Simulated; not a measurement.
# ClH₃MoN₂O: single points with varied inputs, part 2 of 2

Gaussian basis; the settings change from run to run. The steps go on from the part before.

### 7 r2SCAN0/x2c-TZVPPall

This run has atoms shaken by 0.03 Å, D3(BJ) dispersion, the search for lower states set to full.

File in.yaml:

```yaml
crystal:
  periodic: [false, false, false]
  atoms:
    - {symbol: N, position_ang: [-1.089739, 0.844160, 0.693601]}
    - {symbol: Mo, position_ang: [0.089447, -0.001968, -0.360877]}
    - {symbol: N, position_ang: [1.613408, 0.085944, 0.352830]}
    - {symbol: O, position_ang: [-0.383684, -1.875078, -0.492011]}
    - {symbol: Cl, position_ang: [0.133764, 1.088571, -2.314037]}
    - {symbol: H, position_ang: [-1.312761, 1.382605, 1.467425]}
    - {symbol: H, position_ang: [2.312147, 0.362733, 0.997196]}
    - {symbol: H, position_ang: [-1.326531, -2.081715, -0.284094]}
basis:
  gaussian: {orbitals: x2c-TZVPPall}
hamiltonian: {xc: {name: r2SCAN0}, dispersion: d3bj}
scf: {lower_state_search: full}
output: {forces: true}
```

On the command line:

```bash
$ dft run in.yaml --threads 4 --pin off --events-out ev --progress --plain --max-ram 10444MiB
```

Log (excerpt; [...] marks lines left out):

```text
Warning: the engine holds no damping parameters fitted to this dispersion correction and functional, so the run takes those fitted to r2scan0 beside the three-body term, which d3bj leaves out (hamiltonian.dispersion, under Limitations)
Functional definition: r2SCAN0
  name "r2SCAN0"
  cite "Bursch, Neugebauer, Ehlert & Grimme, J. Chem. Phys. 156, 134105 (2022) doi:10.1063/5.0086040"
  cite "Furness, Kaplan, Ning, Perdew & Sun, J. Phys. Chem. Lett. 11, 8208 (2020) doi:10.1021/acs.jpclett.0c02405"
  cite "Furness, Kaplan, Ning, Perdew & Sun, J. Phys. Chem. Lett. 11, 9248 (2020) doi:10.1021/acs.jpclett.0c03077"
  parent r2scan
[...]
1551 factors; their error is unknown
[...]
mean field -127805.87025885 eV, -4696.7791020824 hartree, gradient 1.8e-5 eV, S^2 0.000000; 3 other end points of the search recorded, 0 dependent functions left out
[...]
reference -127805.87027717 eV, -4696.7791027557 hartree; 42, 42 occupied and 214, 214 virtual orbitals, 1551 factors
Total energy: -127805.94647992 eV, -4696.7819031549 hartree
Relativity: scalar
Atom 0 at    -1.089739     0.844160     0.693601 Å, force     2.263080    -2.749190    -3.701365 eV/Å
Atom 1 at     0.089447    -0.001968    -0.360877 Å, force    -3.228412     0.125384     2.365605 eV/Å
Atom 2 at     1.613408     0.085944     0.352830 Å, force     0.264208    -0.246138    -0.352347 eV/Å
Atom 3 at    -0.383684    -1.875078    -0.492011 Å, force    -1.141091     0.952435     0.394862 eV/Å
Atom 4 at     0.133764     1.088571    -2.314037 Å, force     0.077523     0.253673    -0.549231 eV/Å
Atom 5 at    -1.312761     1.382605     1.467425 Å, force    -0.276888     1.104005     1.645983 eV/Å
Atom 6 at     2.312147     0.362733     0.997196 Å, force     0.573221     0.232313     0.529838 eV/Å
Atom 7 at    -1.326531    -2.081715    -0.284094 Å, force     1.468360     0.327518    -0.333346 eV/Å
Dipole moment:    -0.042837     0.071447     0.536536 e Å
```

It took 21 s on 4 threads of Arm Neoverse V2, shared host; peak memory 1.1 GiB.

Largest force 5.136 eV/Å, dipole 2.61 D.

### 8 PBE0-DH/STO-3G

This run has atoms shaken by 0.08 Å.

File in.yaml:

```yaml
crystal:
  periodic: [false, false, false]
  atoms:
    - {symbol: N, position_ang: [-1.021200, 0.874422, 0.625362]}
    - {symbol: Mo, position_ang: [0.054642, 0.221433, -0.346418]}
    - {symbol: N, position_ang: [1.628028, 0.020420, 0.427170]}
    - {symbol: O, position_ang: [-0.347651, -1.852676, -0.451375]}
    - {symbol: Cl, position_ang: [0.184686, 1.233053, -2.407915]}
    - {symbol: H, position_ang: [-1.311405, 1.434625, 1.393301]}
    - {symbol: H, position_ang: [2.362097, 0.374590, 1.055866]}
    - {symbol: H, position_ang: [-1.259205, -2.098247, -0.343001]}
basis:
  gaussian: {orbitals: STO-3G}
hamiltonian: {xc: {name: PBE0-DH}}
output: {forces: true}
```

The command is unchanged.

Log (excerpt; [...] marks lines left out):

```text
Functional definition: PBE0-DH
  name "PBE0-DH"
  cite "Brémond & Adamo, J. Chem. Phys. 135, 024106 (2011) doi:10.1063/1.3604569"
  cite "Perdew, Burke & Ernzerhof, Phys. Rev. Lett. 77, 3865 (1996) doi:10.1103/PhysRevLett.77.3865"
[...]
682 factors; integrals over basis functions are off by at most 5.5e-4 eV
[...]
mean field -124529.21507922 eV, -4576.3642452278 hartree, gradient 6.4e-6 eV, S^2 0.000000; 0 other end points of the search recorded, 0 dependent functions left out
22 core orbitals not correlated: weight in the atoms' cores, before any rotation towards them, 0.999 or more for the frozen orbitals, at most 0.000 for the correlated occupied ones
reference -124529.21509231 eV, -4576.3642457087 hartree; 20, 20 occupied and 12, 12 virtual orbitals, 682 factors
second order -17.67449210 eV of doubles, -0.00000000 eV of singles
[...]
Total energy: -124531.42440382 eV, -4576.4454364092 hartree
Atom 0 at    -1.021200     0.874422     0.625362 Å, force    -3.633158     2.559243     2.436523 eV/Å
Atom 1 at     0.054642     0.221433    -0.346418 Å, force     7.365886   -11.167973    -4.286979 eV/Å
Atom 2 at     1.628028     0.020420     0.427170 Å, force    -4.015272     1.490612    -2.734301 eV/Å
Atom 3 at    -0.347651    -1.852676    -0.451375 Å, force     5.141062     5.789332    -0.568985 eV/Å
Atom 4 at     0.184686     1.233053    -2.407915 Å, force    -0.086874    -0.113610     0.845500 eV/Å
Atom 5 at    -1.311405     1.434625     1.393301 Å, force    -1.368704     1.574679     2.620390 eV/Å
Atom 6 at     2.362097     0.374590     1.055866 Å, force     0.715223     0.114507     1.102404 eV/Å
Atom 7 at    -1.259205    -2.098247    -0.343001 Å, force    -4.118163    -0.246790     0.585448 eV/Å
Dipole moment:    -0.242346     0.115000     0.870755 e Å
```

Wall time 2.1 s (4 threads of Arm Neoverse V2, shared host).

Largest force 14.048 eV/Å, dipole 4.38 D.

### 9 BHLYP/def2-SVP

This run has D3(BJ) with three-body dispersion.

File in.yaml:

```yaml
crystal:
  periodic: [false, false, false]
  atoms:
    - {symbol: N, position_ang: [-1.065226, 0.803638, 0.662345]}
    - {symbol: Mo, position_ang: [0.069973, 0.017065, -0.362096]}
    - {symbol: N, position_ang: [1.639314, 0.095836, 0.330713]}
    - {symbol: O, position_ang: [-0.396230, -1.799731, -0.517031]}
    - {symbol: Cl, position_ang: [0.108553, 1.136207, -2.349677]}
    - {symbol: H, position_ang: [-1.301047, 1.360272, 1.473575]}
    - {symbol: H, position_ang: [2.326307, 0.406786, 1.003937]}
    - {symbol: H, position_ang: [-1.289643, -2.077074, -0.297466]}
basis:
  gaussian: {orbitals: def2-SVP}
hamiltonian: {xc: {name: BHLYP}, dispersion: d3bjatm}
```

The command is unchanged.

Log:

```text
Functional definition: BHLYP
  name "BHLYP"
  cite "Becke, J. Chem. Phys. 98, 1372 (1993) doi:10.1063/1.464304"
  cite "Becke, Phys. Rev. A 38, 3098 (1988) doi:10.1103/PhysRevA.38.3098"
  cite "Lee, Yang & Parr, Phys. Rev. B 37, 785 (1988) doi:10.1103/PhysRevB.37.785"
  parameter a = 0.5
  exchange = (1 - a)*b88_x + a*exact_x
  correlation = lyp_c
1060 factors; integrals over basis functions are off by at most 7.7e-4 eV
mean field evaluation 1: about -19427.4766 eV, gradient 8.7e1 eV
mean field evaluation 2: about -19350.5041 eV, gradient 2.1e2 eV
mean field evaluation 4: about -19441.8077 eV, gradient 1.1e1 eV
mean field evaluation 8: about -19442.4701 eV, gradient 1.9e0 eV
mean field evaluation 16: about -19442.4799 eV, gradient 3.9e-3 eV
mean field -19442.47992511 eV, -714.4979586614 hartree, gradient 3.1e-5 eV, S^2 0.000000; 0 other end points of the search recorded, 0 dependent functions left out
reference -19442.48013438 eV, -714.4979663519 hartree; 28, 28 occupied and 78, 78 virtual orbitals, 1060 factors
Total energy: -19442.85114963 eV, -714.5116009111 hartree
```

Run time: 1.3 s. Hardware: 4 threads of Arm Neoverse V2, shared host.

### 10 revPBE0/def2-TZVPD

Set apart from the defaults: charge -1, multiplicity 2, restricted open-shell orbitals, D4 dispersion, the search for lower states set to full.

in.yaml: that of step 9 with these lines changed.

```diff
@@ -12,3 +12,7 @@
 basis:
-  gaussian: {orbitals: def2-SVP}
-hamiltonian: {xc: {name: BHLYP}, dispersion: d3bjatm}
+  gaussian: {orbitals: def2-TZVPD}
+total_charge: -1
+magnetization: {spin_polarized: false, initial_magnetization: 1}
+hamiltonian: {xc: {name: revPBE0}, dispersion: d4}
+scf: {lower_state_search: full}
+output: {forces: true}
```

The command is unchanged.

Log (excerpt; [...] marks lines left out):

```text
Functional definition: revPBE0
  name "revPBE0"
  cite "Zhang & Yang, Phys. Rev. Lett. 80, 890 (1998) doi:10.1103/PhysRevLett.80.890"
  cite "Adamo & Barone, J. Chem. Phys. 110, 6158 (1999) doi:10.1063/1.478522"
  cite "Perdew, Burke & Ernzerhof, Phys. Rev. Lett. 77, 3865 (1996) doi:10.1103/PhysRevLett.77.3865"
[...]
1381 factors; their error is unknown
[...]
mean field -19456.40998590 eV, -715.0098789536 hartree, gradient 8.9e-6 eV, S^2 0.750000; 14 other end points of the search recorded, 0 dependent functions left out
[...]
reference -19456.41005484 eV, -715.0098814868 hartree; 29, 28 occupied and 198, 199 virtual orbitals, 1381 factors
Total energy: -19457.02953863 eV, -715.0326470965 hartree
Atom 0 at    -1.065226     0.803638     0.662345 Å, force    -2.417099     1.034314     1.146669 eV/Å
Atom 1 at     0.069973     0.017065    -0.362096 Å, force     0.377388     1.513658     0.586329 eV/Å
Atom 2 at     1.639314     0.095836     0.330713 Å, force     2.822812    -0.316122     0.574874 eV/Å
Atom 3 at    -0.396230    -1.799731    -0.517031 Å, force    -0.926503    -2.865070    -0.527171 eV/Å
Atom 4 at     0.108553     1.136207    -2.349677 Å, force    -0.048669     0.589081    -1.564533 eV/Å
Atom 5 at    -1.301047     1.360272     1.473575 Å, force     0.079150    -0.088887    -0.126726 eV/Å
Atom 6 at     2.326307     0.406786     1.003937 Å, force    -0.134619    -0.039763    -0.106214 eV/Å
Atom 7 at    -1.289643    -2.077074    -0.297466 Å, force     0.247540     0.172788     0.016771 eV/Å
Dipole moment:    -0.192655    -0.052586     0.416418 e Å
```

It took 57 s on 4 threads of Arm Neoverse V2, shared host; peak memory 1.1 GiB.

Largest force 3.057 eV/Å.

### 11 All runs side by side

```
               level  charge  multiplicity               geometry  functions  energy (eV)   time
      RPBE/def2-SVPD       0             1  relaxed, point charge        148   -19451.293  1.6 s
           HF/STO-3G       1             2                 scaled         54  -124448.472  3.9 s
 PBE-QIDH/def2-mTZVP       0             1                relaxed        126   -19441.009    6 s
 PBE0-DH/def2-mTZVPP       1             2                 shaken        147   -19436.499   18 s
      B97/cc-pVTZ-DK       0             1                relaxed        243  -127802.268    8 s
r2SCAN0/x2c-TZVPPall       0             1                 shaken        256  -127805.946   21 s
      PBE0-DH/STO-3G       0             1                 shaken         54  -124531.424  2.1 s
      BHLYP/def2-SVP       0             1                relaxed        106   -19442.851  1.3 s
  revPBE0/def2-TZVPD      -1             2                relaxed        227   -19457.030   57 s
```

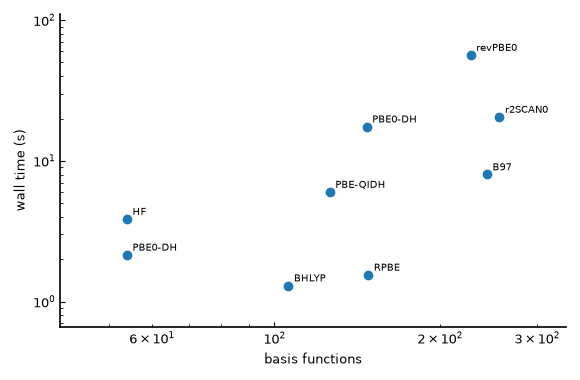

Wall time against the number of basis functions (shared host).

### 12 Results

What follows sums up all 2 parts.

| quantity | value |
| --- | --- |
| runs | 9 |
| quickest | BHLYP/def2-SVP, 1.3 s |
| slowest | revPBE0/def2-TZVPD, 57 s |
| spread of total energies, same state and geometry | 108361.3 eV |

In words: revPBE0/def2-TZVPD took 43 times as long as BHLYP/def2-SVP. The jobs differ in tasks and options as well as level. Total energies at one charge and spin differ by 108361 eV between levels, so only differences within one level mean anything. Some of these runs are scalar-relativistic and others not, which shifts the totals of all-electron atoms past neon by eV; core potentials, where a basis has them, take the core out of the total altogether. At the PBE0-D4/def2-TZVP geometry and in the same state, runs without warnings or point charges leave forces up to 1.07 eV/Å (PBE-QIDH/def2-mTZVP), against 14.0 eV/Å where the atoms were moved.
